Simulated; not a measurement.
**C₃H₁₂BP: single points with varied inputs**

How do the results and run time of C₃H₁₂BP respond when the settings are drawn wide?

Program: an electronic-structure code, Gaussian basis. Level of theory: the settings change from run to run. These are calculated values, not measurements.

### 1 The relaxed structure

The structure was relaxed beforehand with PBE0-D4 in a triple-zeta def2 set.

SMILES `C[B-](C)(C)[PH3+]`, 17 atoms, charge 0, spin multiplicity 1.

Atoms are counted from 1 here; the program's logs count them from 0.

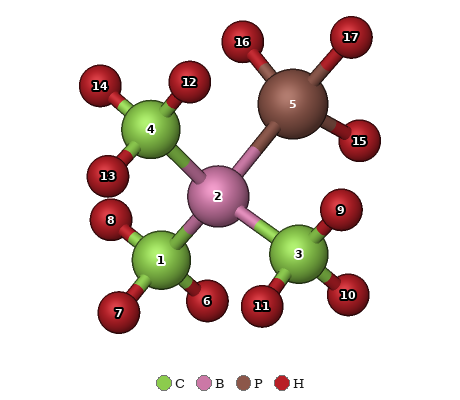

The structure; carbon green, boron pink, phosphorus brown, hydrogen red; atoms are numbered from 1 in the order of the file.

### 2 wB97X-V/cc-pVTZ

Options: a point charge of 2.00 e beside it.

in.yaml

```yaml
crystal:
  periodic: [false, false, false]
  atoms:
    - {symbol: C, position_ang: [-0.488959, 0.369742, -1.576230]}
    - {symbol: B, position_ang: [0.148463, -0.089142, -0.160781]}
    - {symbol: C, position_ang: [1.565058, 0.611686, 0.189700]}
    - {symbol: C, position_ang: [0.114333, -1.686547, 0.098878]}
    - {symbol: P, position_ang: [-1.113050, 0.655684, 1.207022]}
    - {symbol: H, position_ang: [-0.541450, 1.455471, -1.715278]}
    - {symbol: H, position_ang: [0.163589, -0.010212, -2.371800]}
    - {symbol: H, position_ang: [-1.485571, -0.040251, -1.775078]}
    - {symbol: H, position_ang: [1.955234, 0.365466, 1.183697]}
    - {symbol: H, position_ang: [1.563151, 1.703309, 0.093416]}
    - {symbol: H, position_ang: [2.304564, 0.241297, -0.530759]}
    - {symbol: H, position_ang: [0.468947, -1.988866, 1.090723]}
    - {symbol: H, position_ang: [0.792575, -2.154305, -0.625209]}
    - {symbol: H, position_ang: [-0.867464, -2.147167, -0.058619]}
    - {symbol: H, position_ang: [-1.308006, 2.052148, 1.244592]}
    - {symbol: H, position_ang: [-2.459334, 0.235903, 1.176280]}
    - {symbol: H, position_ang: [-0.831179, 0.425588, 2.569746]}
basis:
  gaussian: {orbitals: cc-pVTZ, point_charges: [{charge: 2.00, position_ang: [6.268, -0.381, -0.394]}]}
hamiltonian: {xc: {name: wB97X-V}}
```

Launch:

```
$ dft run in.yaml --threads 4 --pin off --events-out ev --progress --plain --max-ram 11315MiB
```

Output:

```text
Functional definition: wB97X-V
  name "wB97X-V"
  cite "Mardirossian & Head-Gordon, Phys. Chem. Chem. Phys. 16, 9904 (2014) doi:10.1039/C3CP54374A"
  cite "Becke, J. Chem. Phys. 107, 8554 (1997) doi:10.1063/1.475007"
  cite "Vydrov & Van Voorhis, J. Chem. Phys. 133, 244103 (2010) doi:10.1063/1.3521275"
  parameter omega = 0.3/bohr
  parameter cx = 0.167
  parameter cx1 = 0.603
  parameter cx2 = 1.194
  parameter css0 = 0.556
  parameter css1 = -0.257
  parameter cos0 = 1.219
  parameter cos1 = -1.850
  parameter b = 6.0
  parameter c = 0.01
  exchange = spin_sum(e_x_unif_sr(omega)*poly(b97_u_x, 1 - cx, cx1, cx2)) + cx*exact_x_sr(omega) + exact_x_lr(omega)
  correlation = spin_sum(e_c_pw_same_spin*poly(b97_u_same, css0, css1))
      + integral(e_c_pw_opposite_spin*poly(b97_u_opposite, cos0, cos1)) + vv10(b, c)
1692 factors; their error is unknown
453 factors; integrals over basis functions are off by at most 9.2e-6 eV
mean field evaluation 1: about -13263.6328 eV, gradient 5.9e1 eV
mean field evaluation 2: about -13266.9351 eV, gradient 4.6e1 eV
mean field evaluation 4: about -13272.0446 eV, gradient 1.4e0 eV
mean field evaluation 8: about -13272.0860 eV, gradient 4.0e-1 eV
mean field evaluation 16: about -13272.0861 eV, gradient 2.9e-5 eV
mean field -13272.08613974 eV, -487.7401694924 hartree, gradient 2.9e-5 eV, S^2 0.000000; 0 other end points of the search recorded, 0 dependent functions left out
reference -13272.08613741 eV, -487.7401694066 hartree; 25, 25 occupied and 297, 297 virtual orbitals, 1692 factors
Total energy: -13272.08613741 eV, -487.7401694066 hartree
```

It took 13 s on 4 threads of Arm Neoverse V1, shared host; peak memory 0.99 GiB.

### 3 RPBE/def2-TZVPD

This run has unrestricted orbitals.

in.yaml: that of step 2 with these lines changed.

```diff
@@ -21,3 +21,4 @@
 basis:
-  gaussian: {orbitals: cc-pVTZ, point_charges: [{charge: 2.00, position_ang: [6.268, -0.381, -0.394]}]}
-hamiltonian: {xc: {name: wB97X-V}}
+  gaussian: {orbitals: def2-TZVPD}
+magnetization: {spin_polarized: true, initial_magnetization: 0}
+hamiltonian: {xc: {name: RPBE}}
```

Same command.

Output:

```text
Functional definition: RPBE
  name "RPBE"
  cite "Hammer, Hansen & Nørskov, Phys. Rev. B 59, 7413 (1999) doi:10.1103/PhysRevB.59.7413"
  cite "Perdew, Burke & Ernzerhof, Phys. Rev. Lett. 77, 3865 (1996) doi:10.1103/PhysRevLett.77.3865"
  parameter kappa = 0.804
  parameter beta = 0.06672455060314922
  exchange = rpbe_x(kappa = kappa, mu = beta*pi^2/3)
  correlation = pbe_c(beta = beta)
1574 factors; their error is unknown
mean field evaluation 1: about -13249.9179 eV, gradient 6.9e1 eV
mean field evaluation 2: about -13071.0141 eV, gradient 1.6e2 eV
mean field evaluation 4: about -13272.8069 eV, gradient 1.1e1 eV
mean field evaluation 8: about -13273.4620 eV, gradient 2.9e-1 eV
mean field evaluation 16: about -13273.4013 eV, gradient 5.2e-4 eV
mean field -13273.40133244 eV, -487.7885019326 hartree, gradient 2.0e-5 eV, S^2 0.000000; 0 other end points of the search recorded, 0 dependent functions left out
reference -13273.40139752 eV, -487.7885043241 hartree; 25, 25 occupied and 274, 274 virtual orbitals, 1574 factors
Total energy: -13273.40139752 eV, -487.7885043241 hartree
```

It took 8.5 s on 4 threads of Arm Neoverse V1, shared host; peak memory 0.54 GiB.

⟨S²⟩ 0.000.

### 4 B3LYP5/aug-cc-pVDZ

Options: atoms shaken by 0.15 Å.

in.yaml

```yaml
crystal:
  periodic: [false, false, false]
  atoms:
    - {symbol: C, position_ang: [-0.370660, 0.328137, -1.604108]}
    - {symbol: B, position_ang: [0.174282, 0.033774, -0.041543]}
    - {symbol: C, position_ang: [1.410143, 0.466926, 0.085691]}
    - {symbol: C, position_ang: [0.167764, -1.652303, 0.090120]}
    - {symbol: P, position_ang: [-1.276580, 0.574487, 1.419026]}
    - {symbol: H, position_ang: [-0.478399, 1.449603, -1.716720]}
    - {symbol: H, position_ang: [0.493880, -0.205257, -2.211098]}
    - {symbol: H, position_ang: [-1.360236, 0.015411, -1.733134]}
    - {symbol: H, position_ang: [1.989439, 0.376053, 1.037395]}
    - {symbol: H, position_ang: [1.797986, 1.981369, 0.153493]}
    - {symbol: H, position_ang: [2.467490, 0.240920, -0.326584]}
    - {symbol: H, position_ang: [0.413910, -2.079152, 1.001436]}
    - {symbol: H, position_ang: [0.318960, -2.078237, -0.451300]}
    - {symbol: H, position_ang: [-1.058887, -2.181340, -0.261466]}
    - {symbol: H, position_ang: [-1.185436, 1.774336, 1.266710]}
    - {symbol: H, position_ang: [-2.572317, 0.157890, 1.098355]}
    - {symbol: H, position_ang: [-0.810868, 0.522546, 2.718083]}
basis:
  gaussian: {orbitals: aug-cc-pVDZ}
hamiltonian: {xc: {name: B3LYP5}}
```

The command is unchanged.

Output (excerpt; [...] marks lines left out):

```text
Functional definition: B3LYP5
  name "B3LYP5"
  cite "Stephens, Devlin, Chabalowski & Frisch, J. Phys. Chem. 98, 11623 (1994) doi:10.1021/j100096a001"
  cite "Becke, Phys. Rev. A 38, 3098 (1988) doi:10.1103/PhysRevA.38.3098"
  cite "Lee, Yang & Parr, Phys. Rev. B 37, 785 (1988) doi:10.1103/PhysRevB.37.785"
  cite "Vosko, Wilk & Nusair, Can. J. Phys. 58, 1200 (1980) doi:10.1139/p80-159"
[...]
2019 factors; their error is unknown
[...]
mean field -13255.20583153 eV, -487.1198296073 hartree, gradient 4.7e-5 eV, S^2 0.000000; 0 other end points of the search recorded, 0 dependent functions left out
reference -13255.20631080 eV, -487.1198472203 hartree; 25, 25 occupied and 202, 202 virtual orbitals, 2019 factors
Total energy: -13255.20631080 eV, -487.1198472203 hartree
```

Run time: 5.5 s. Hardware: 4 threads of Arm Neoverse V1, shared host; peak memory 0.54 GiB.

### 5 r2SCAN0/6-31G*

in.yaml

```yaml
crystal:
  periodic: [false, false, false]
  atoms:
    - {symbol: C, position_ang: [-0.488959, 0.369742, -1.576230]}
    - {symbol: B, position_ang: [0.148463, -0.089142, -0.160781]}
    - {symbol: C, position_ang: [1.565058, 0.611686, 0.189700]}
    - {symbol: C, position_ang: [0.114333, -1.686547, 0.098878]}
    - {symbol: P, position_ang: [-1.113050, 0.655684, 1.207022]}
    - {symbol: H, position_ang: [-0.541450, 1.455471, -1.715278]}
    - {symbol: H, position_ang: [0.163589, -0.010212, -2.371800]}
    - {symbol: H, position_ang: [-1.485571, -0.040251, -1.775078]}
    - {symbol: H, position_ang: [1.955234, 0.365466, 1.183697]}
    - {symbol: H, position_ang: [1.563151, 1.703309, 0.093416]}
    - {symbol: H, position_ang: [2.304564, 0.241297, -0.530759]}
    - {symbol: H, position_ang: [0.468947, -1.988866, 1.090723]}
    - {symbol: H, position_ang: [0.792575, -2.154305, -0.625209]}
    - {symbol: H, position_ang: [-0.867464, -2.147167, -0.058619]}
    - {symbol: H, position_ang: [-1.308006, 2.052148, 1.244592]}
    - {symbol: H, position_ang: [-2.459334, 0.235903, 1.176280]}
    - {symbol: H, position_ang: [-0.831179, 0.425588, 2.569746]}
basis:
  gaussian: {orbitals: "6-31G*"}
hamiltonian: {xc: {name: r2SCAN0}}
output: {forces: true}
```

Same command.

Output (excerpt; [...] marks lines left out):

```text
Functional definition: r2SCAN0
  name "r2SCAN0"
  cite "Bursch, Neugebauer, Ehlert & Grimme, J. Chem. Phys. 156, 134105 (2022) doi:10.1063/5.0086040"
  cite "Furness, Kaplan, Ning, Perdew & Sun, J. Phys. Chem. Lett. 11, 8208 (2020) doi:10.1021/acs.jpclett.0c02405"
  cite "Furness, Kaplan, Ning, Perdew & Sun, J. Phys. Chem. Lett. 11, 9248 (2020) doi:10.1021/acs.jpclett.0c03077"
  parent r2scan
[...]
1120 factors; integrals over basis functions are off by at most 8.1e-4 eV
[...]
mean field -13267.65571141 eV, -487.5773542543 hartree, gradient 4.1e-6 eV, S^2 0.000000; 0 other end points of the search recorded, 0 dependent functions left out
[...]
reference -13267.65571828 eV, -487.5773545066 hartree; 25, 25 occupied and 78, 78 virtual orbitals, 1120 factors
Total energy: -13267.65571828 eV, -487.5773545066 hartree
[...]
Atom 7 at    -1.485571    -0.040251    -1.775078 Å, force     0.023942     0.009302    -0.003242 eV/Å
Atom 8 at     1.955234     0.365466     1.183697 Å, force    -0.000718     0.006524    -0.025354 eV/Å
Atom 9 at     1.563151     1.703309     0.093416 Å, force     0.008536    -0.024907     0.000284 eV/Å
Atom 10 at     2.304564     0.241297    -0.530759 Å, force    -0.022191     0.013956     0.025218 eV/Å
Atom 11 at     0.468947    -1.988866     1.090723 Å, force    -0.005490    -0.000109    -0.025561 eV/Å
Atom 12 at     0.792575    -2.154305    -0.625209 Å, force    -0.023164     0.013363     0.024587 eV/Å
Atom 13 at    -0.867464    -2.147167    -0.058619 Å, force     0.026096     0.003289     0.001260 eV/Å
Atom 14 at    -1.308006     2.052148     1.244592 Å, force     0.003203    -0.111148     0.011296 eV/Å
Atom 15 at    -2.459334     0.235903     1.176280 Å, force     0.101308     0.043313     0.016375 eV/Å
Atom 16 at    -0.831179     0.425588     2.569746 Å, force    -0.037647     0.027817    -0.100193 eV/Å
Dipole moment:    -0.450909     0.266279     0.488936 e Å
```

Run time: 3.4 s. Hardware: 4 threads of Arm Neoverse V1, shared host.

Largest force 0.310 eV/Å, dipole 3.44 D.

### 6 B97/def2-TZVPP

in.yaml: that of step 5 with these lines changed.

```diff
@@ -21,4 +21,3 @@
 basis:
-  gaussian: {orbitals: "6-31G*"}
-hamiltonian: {xc: {name: r2SCAN0}}
-output: {forces: true}
+  gaussian: {orbitals: def2-TZVPP}
+hamiltonian: {xc: {name: B97}}
```

Same command.

Output (excerpt; [...] marks lines left out):

```text
Functional definition: B97
  name "B97"
  cite "Becke, J. Chem. Phys. 107, 8554 (1997) doi:10.1063/1.475007"
[...]
      + integral(e_c_pw_opposite_spin*poly(b97_u_opposite, cos0, cos1, cos2))
1714 factors; their error is unknown
[...]
mean field -13271.58685772 eV, -487.7218212167 hartree, gradient 7.2e-5 eV, S^2 0.000000; 0 other end points of the search recorded, 0 dependent functions left out
reference -13271.58688893 eV, -487.7218223636 hartree; 25, 25 occupied and 309, 309 virtual orbitals, 1714 factors
Total energy: -13271.58688893 eV, -487.7218223636 hartree
```

Run time: 10 s. Hardware: 4 threads of Arm Neoverse V1, shared host; peak memory 0.85 GiB.

### 7 PBE0-DH/cc-pVTZ-DK

Set apart from the defaults: the search for lower states set to off.

in.yaml: that of step 6 with these lines changed.

```diff
@@ -21,3 +21,4 @@
 basis:
-  gaussian: {orbitals: def2-TZVPP}
-hamiltonian: {xc: {name: B97}}
+  gaussian: {orbitals: cc-pVTZ-DK}
+hamiltonian: {xc: {name: PBE0-DH}}
+scf: {lower_state_search: off}
```

Same command.

Output (excerpt; [...] marks lines left out):

```text
Functional definition: PBE0-DH
  name "PBE0-DH"
  cite "Brémond & Adamo, J. Chem. Phys. 135, 024106 (2011) doi:10.1063/1.3604569"
  cite "Perdew, Burke & Ernzerhof, Phys. Rev. Lett. 77, 3865 (1996) doi:10.1103/PhysRevLett.77.3865"
[...]
1776 factors; integrals over basis functions are off by at most 1.1e-3 eV
[...]
mean field -13285.31297590 eV, -488.2262467558 hartree, gradient 1.9e-6 eV, S^2 0.000000; 0 other end points of the search recorded, 0 dependent functions left out
9 core orbitals not correlated: weight in the atoms' cores, before any rotation towards them, 1.000 or more for the frozen orbitals, at most 0.000 for the correlated occupied ones
reference -13285.31300075 eV, -488.2262476688 hartree; 16, 16 occupied and 297, 297 virtual orbitals, 1776 factors
second order -28.08939698 eV of doubles, -0.00000000 eV of singles
Total energy: -13288.82417537 eV, -488.3552809562 hartree
Relativity: scalar
Checks for a lower state left out: stability, starts, cluster_reference, orbital_swaps, neighbouring_geometries, increment
```

It took 7 s on 4 threads of Arm Neoverse V1, shared host; peak memory 1 GiB.

### 8 r2SCAN/STO-3G

Options: atoms shaken by 0.08 Å, high accuracy.

in.yaml

```yaml
crystal:
  periodic: [false, false, false]
  atoms:
    - {symbol: C, position_ang: [-0.346820, 0.401021, -1.621274]}
    - {symbol: B, position_ang: [0.089622, 0.061079, -0.230007]}
    - {symbol: C, position_ang: [1.523739, 0.643912, 0.243890]}
    - {symbol: C, position_ang: [0.152793, -1.643451, 0.060171]}
    - {symbol: P, position_ang: [-1.138298, 0.467194, 1.231922]}
    - {symbol: H, position_ang: [-0.697221, 1.339123, -1.683825]}
    - {symbol: H, position_ang: [0.189082, -0.011757, -2.409986]}
    - {symbol: H, position_ang: [-1.549725, -0.032594, -1.687875]}
    - {symbol: H, position_ang: [2.018219, 0.357076, 1.177603]}
    - {symbol: H, position_ang: [1.545028, 1.832955, 0.139054]}
    - {symbol: H, position_ang: [2.256610, 0.262043, -0.480201]}
    - {symbol: H, position_ang: [0.525974, -2.037292, 1.052459]}
    - {symbol: H, position_ang: [0.729269, -2.249894, -0.635472]}
    - {symbol: H, position_ang: [-1.036167, -2.200185, -0.082136]}
    - {symbol: H, position_ang: [-1.314757, 2.075058, 1.223050]}
    - {symbol: H, position_ang: [-2.431060, 0.307263, 1.194463]}
    - {symbol: H, position_ang: [-0.891065, 0.457917, 2.533481]}
basis:
  gaussian: {orbitals: STO-3G}
hamiltonian: {xc: {name: r2SCAN}}
accuracy: high
output: {forces: true}
```

The command is unchanged.

Output (excerpt; [...] marks lines left out):

```text
Functional definition: r2SCAN
  name "r2SCAN"
  cite "Furness, Kaplan, Ning, Perdew & Sun, J. Phys. Chem. Lett. 11, 8208 (2020) doi:10.1021/acs.jpclett.0c02405"
  cite "Furness, Kaplan, Ning, Perdew & Sun, J. Phys. Chem. Lett. 11, 9248 (2020) doi:10.1021/acs.jpclett.0c03077"
  parent r2scan
[...]
938 factors; integrals over basis functions are off by at most 2.1e-9 eV
[...]
mean field -13113.98702610 eV, -481.9301342293 hartree, gradient 3.7e-8 eV, S^2 0.000000; 0 other end points of the search recorded, 0 dependent functions left out
[...]
reference -13113.98702672 eV, -481.9301342522 hartree; 25, 25 occupied and 16, 16 virtual orbitals, 938 factors
Total energy: -13113.98702672 eV, -481.9301342522 hartree
Atom 0 at    -0.346820     0.401021    -1.621274 Å, force    -7.887042    -3.674788     0.962786 eV/Å
[...]
Atom 7 at    -1.549725    -0.032594    -1.687875 Å, force     4.111954     0.273269    -0.328874 eV/Å
Atom 8 at     2.018219     0.357076     1.177603 Å, force    -0.795278     0.091285     0.707031 eV/Å
Atom 9 at     1.545028     1.832955     0.139054 Å, force     0.265014    -2.844002     0.464562 eV/Å
Atom 10 at     2.256610     0.262043    -0.480201 Å, force    -0.063264     0.279157    -0.514924 eV/Å
Atom 11 at     0.525974    -2.037292     1.052459 Å, force    -0.544628     0.980677    -0.506085 eV/Å
Atom 12 at     0.729269    -2.249894    -0.635472 Å, force     0.514209     0.289786    -0.882819 eV/Å
Atom 13 at    -1.036167    -2.200185    -0.082136 Å, force     4.266758     2.146992     0.693585 eV/Å
Atom 14 at    -1.314757     2.075058     1.223050 Å, force     0.472119    -3.725275     0.030750 eV/Å
Atom 15 at    -2.431060     0.307263     1.194463 Å, force    -3.549378    -1.118495     0.045297 eV/Å
Atom 16 at    -0.891065     0.457917     2.533481 Å, force     0.666634    -0.733013     2.514522 eV/Å
Dipole moment:    -0.669288     0.339697     0.704214 e Å
```

Wall time 4.9 s (4 threads of Arm Neoverse V1, shared host); peak memory 0.25 GiB.

Largest force 8.754 eV/Å, dipole 4.94 D.

### 9 B2GP-PLYP/def2-SVPD

This run has density fitting with def2-universal-jkfit, a grid of angular degree 47, a point charge of 1.00 e beside it, high accuracy.

in.yaml

```yaml
crystal:
  periodic: [false, false, false]
  atoms:
    - {symbol: C, position_ang: [-0.488959, 0.369742, -1.576230]}
    - {symbol: B, position_ang: [0.148463, -0.089142, -0.160781]}
    - {symbol: C, position_ang: [1.565058, 0.611686, 0.189700]}
    - {symbol: C, position_ang: [0.114333, -1.686547, 0.098878]}
    - {symbol: P, position_ang: [-1.113050, 0.655684, 1.207022]}
    - {symbol: H, position_ang: [-0.541450, 1.455471, -1.715278]}
    - {symbol: H, position_ang: [0.163589, -0.010212, -2.371800]}
    - {symbol: H, position_ang: [-1.485571, -0.040251, -1.775078]}
    - {symbol: H, position_ang: [1.955234, 0.365466, 1.183697]}
    - {symbol: H, position_ang: [1.563151, 1.703309, 0.093416]}
    - {symbol: H, position_ang: [2.304564, 0.241297, -0.530759]}
    - {symbol: H, position_ang: [0.468947, -1.988866, 1.090723]}
    - {symbol: H, position_ang: [0.792575, -2.154305, -0.625209]}
    - {symbol: H, position_ang: [-0.867464, -2.147167, -0.058619]}
    - {symbol: H, position_ang: [-1.308006, 2.052148, 1.244592]}
    - {symbol: H, position_ang: [-2.459334, 0.235903, 1.176280]}
    - {symbol: H, position_ang: [-0.831179, 0.425588, 2.569746]}
basis:
  gaussian: {orbitals: def2-SVPD, fitting: {mean_field: def2-universal-jkfit}, final_grid: {core_spheres: 20, valence_spheres: 16, degree: 47}, point_charges: [{charge: 1.00, position_ang: [6.717, -0.053, 0.716]}]}
hamiltonian: {xc: {name: B2GP-PLYP}}
accuracy: high
```

The command is unchanged.

Output (excerpt; [...] marks lines left out):

```text
Functional definition: B2GP-PLYP
  name "B2GP-PLYP"
  cite "Karton, Tarnopolsky, Lamère, Schatz & Martin, J. Phys. Chem. A 112, 12868 (2008) doi:10.1021/jp801805p"
  cite "Becke, Phys. Rev. A 38, 3098 (1988) doi:10.1103/PhysRevA.38.3098"
  cite "Lee, Yang & Parr, Phys. Rev. B 37, 785 (1988) doi:10.1103/PhysRevB.37.785"
[...]
644 factors; integrals over basis functions are off by at most 3.3e-1 eV
[...]
mean field -13247.88096382 eV, -486.8506456843 hartree, gradient 5.7e-8 eV, S^2 0.000000; 0 other end points of the search recorded, 0 dependent functions left out
9 core orbitals not correlated: weight in the atoms' cores, before any rotation towards them, 1.000 or more for the frozen orbitals, at most 0.000 for the correlated occupied ones
reference -13247.88099007 eV, -486.8506466488 hartree; 16, 16 occupied and 175, 175 virtual orbitals, 644 factors
second order -22.58730120 eV of doubles, -0.00000000 eV of singles
Total energy: -13256.01241850 eV, -487.1494711320 hartree
```

It took 7.5 s on 4 threads of Arm Neoverse V1, shared host; peak memory 0.35 GiB.

### 10 r2SCAN50/x2c-TZVPPall

in.yaml: that of step 9 with these lines changed.

```diff
@@ -21,4 +21,3 @@
 basis:
-  gaussian: {orbitals: def2-SVPD, fitting: {mean_field: def2-universal-jkfit}, final_grid: {core_spheres: 20, valence_spheres: 16, degree: 47}, point_charges: [{charge: 1.00, position_ang: [6.717, -0.053, 0.716]}]}
-hamiltonian: {xc: {name: B2GP-PLYP}}
-accuracy: high
+  gaussian: {orbitals: x2c-TZVPPall}
+hamiltonian: {xc: {name: r2SCAN50}}
```

Launched as before.

Output (excerpt; [...] marks lines left out):

```text
Functional definition: r2SCAN50
  name "r2SCAN50"
  cite "Bursch, Neugebauer, Ehlert & Grimme, J. Chem. Phys. 156, 134105 (2022) doi:10.1063/5.0086040"
  cite "Furness, Kaplan, Ning, Perdew & Sun, J. Phys. Chem. Lett. 11, 8208 (2020) doi:10.1021/acs.jpclett.0c02405"
  cite "Furness, Kaplan, Ning, Perdew & Sun, J. Phys. Chem. Lett. 11, 9248 (2020) doi:10.1021/acs.jpclett.0c03077"
  parent r2scan
[...]
1890 factors; their error is unknown
[...]
mean field -13293.73590625 eV, -488.5357837368 hartree, gradient 2.6e-5 eV, S^2 0.000000; 0 other end points of the search recorded, 0 dependent functions left out
reference -13293.73591468 eV, -488.5357840465 hartree; 25, 25 occupied and 309, 309 virtual orbitals, 1890 factors
Total energy: -13293.73591468 eV, -488.5357840465 hartree
Relativity: scalar
```

It took 9.5 s on 4 threads of Arm Neoverse V1, shared host; peak memory 0.86 GiB.

### 11 The runs in one table

| level | charge | multiplicity | geometry | functions | energy (eV) | time |
| --- | --- | --- | --- | --- | --- | --- |
| wB97X-V/cc-pVTZ | 0 | 1 | relaxed, point charge | 322 | -13272.086 | 13 s |
| RPBE/def2-TZVPD | 0 | 1 | relaxed | 299 | -13273.401 | 8.5 s |
| B3LYP5/aug-cc-pVDZ | 0 | 1 | shaken | 227 | -13255.206 | 5.5 s |
| r2SCAN0/6-31G* | 0 | 1 | relaxed | 103 | -13267.656 | 3.4 s |
| B97/def2-TZVPP | 0 | 1 | relaxed | 334 | -13271.587 | 10 s |
| PBE0-DH/cc-pVTZ-DK | 0 | 1 | relaxed | 322 | -13288.824 | 7 s |
| r2SCAN/STO-3G | 0 | 1 | shaken | 41 | -13113.987 | 4.9 s |
| B2GP-PLYP/def2-SVPD | 0 | 1 | relaxed, point charge | 200 | -13256.012 | 7.5 s |
| r2SCAN50/x2c-TZVPPall | 0 | 1 | relaxed | 334 | -13293.736 | 9.5 s |

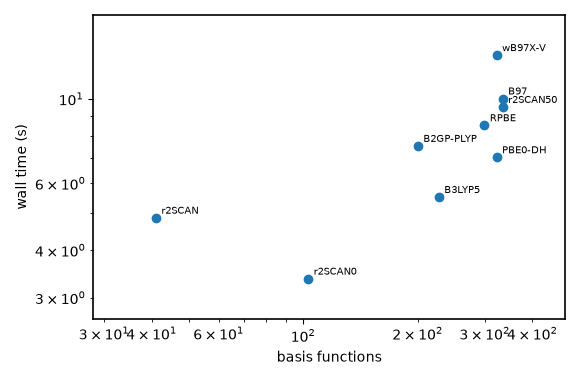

Wall time against the number of basis functions (shared host).

### 12 Summary of results

| quantity | value |
| --- | --- |
| runs | 9 |
| quickest | r2SCAN0/6-31G*, 3.4 s |
| slowest | wB97X-V/cc-pVTZ, 13 s |
| spread of total energies, same state and geometry | 26.1 eV |

What this shows: wB97X-V/cc-pVTZ took 4 times as long as r2SCAN0/6-31G*. The jobs differ in tasks and options as well as level. The totals spread over 26 eV; they can't be compared across methods or bases. Some of these runs are scalar-relativistic and others not, which shifts the totals of all-electron atoms past neon by several eV an atom and more; core potentials, where a basis has them, take the core out of the total altogether. At the PBE0-D4/def2-TZVP geometry and in the same state, the sound runs without point charges leave forces up to 0.31 eV/Å (r2SCAN0/6-31G*), against 8.8 eV/Å where the atoms were moved.
